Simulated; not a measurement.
# KVF₃: exchange against distance

KVF₃, cubic, space group Pm3̄m (No. 221); a = 4.131 Å. The couplings belong to the antiferromagnetic state, calculated with the PBEsol+U functional (a plane-wave cutoff of 420 eV and 4 × 8 × 8 k-points for the magnetic cell of 10 atoms), with U = 3.2 eV on V d; the moments are 2.22 μB on V, counted near the atoms alone. They come from small turns of the moments, whose directions were held while everything else could respond. Energies follow E = −Σ J(ij) e(i)·e(j) over all i ≠ j (each pair enters twice) with unit vectors e; J > 0 favours parallel moments.

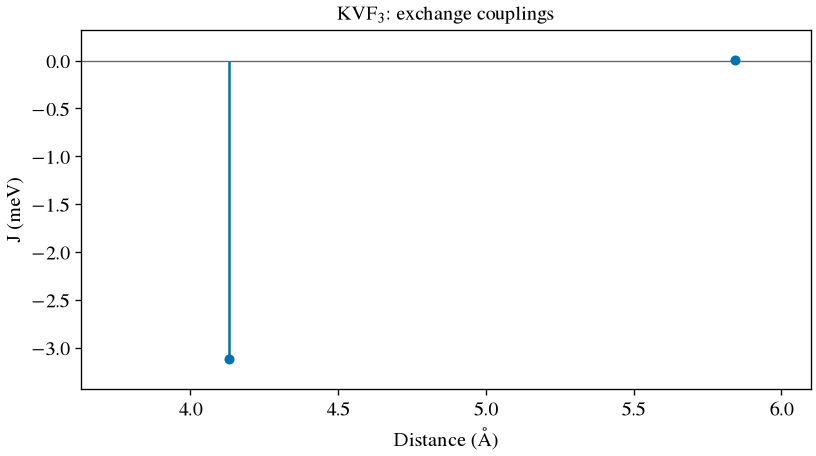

The strongest coupling, −3.12 meV, joins V–V pairs 4.13 Å apart (6 neighbours) and favours antiparallel moments. No pair farther apart than 4.13 Å has more than a tenth of the largest coupling. As a check, the couplings were set against total energies of other collinear orders: the costliest of the three lies 37.2 meV a magnetic atom above this state in self-consistent runs, and 37.4 meV by the couplings. Whether the real crystal orders in this way isn't compared here.

Run times and hardware (PBEsol+U, spin-polarised, KVF3, cutoff 420 eV), all on 4 threads of Arm Neoverse V2, shared host:

| run | atoms | k-mesh | wall time |
| --- | --- | --- | --- |
| SCF | 5 | 8×8×8 | 4.2 s |
| SCF | 10 | 8×4×8 | 8 s |
| SCF | 10 | 8×8×4 | 7.7 s |
| SCF, exchange couplings and bands, from a saved state | 10 | 4×8×8 | 3.6 min |

Each time is that of one step. Some steps read the files of earlier runs, which need not all be listed here.
